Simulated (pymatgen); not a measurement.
# Two forms of RbSb told apart by their powder lines

RbSb is shown here in two structures: orthorhombic P2₁2₁2₁ with a = 7.197 Å, b = 7.315 Å and c = 12.815 Å, and monoclinic P2₁/c with a = 7.357 Å, b = 7.134 Å, c = 13.793 Å and β = 114.3°. Both are simulations from the crystal structure: Cu Kα₁ radiation (1.5406 Å), from 0° to 25°, kinematic theory, the atoms at rest. Lines under 2 % of the strongest are left out.

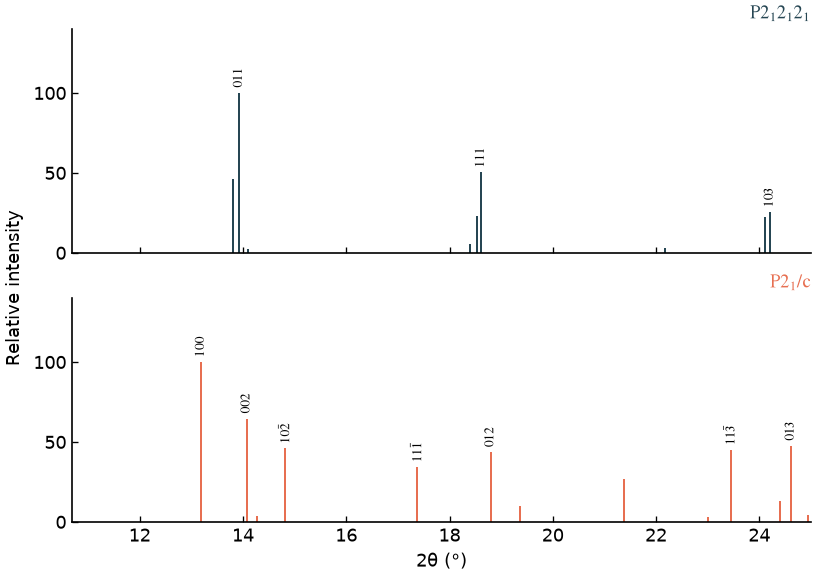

A line at 13.19° (100 %) points to P2₁/c: P2₁2₁2₁ has none within 0.6° of it. The P2₁2₁2₁ form takes 42.2 Å³ an atom, the P2₁/c form 41.2 Å³. The simulation doesn't tell which of the two is stable.

What the underlying runs cost (pymatgen, X-ray powder pattern, RbSb): 2 runs, 1.6 to 1.7 s each, on 1 thread of Arm Neoverse V2, shared host.
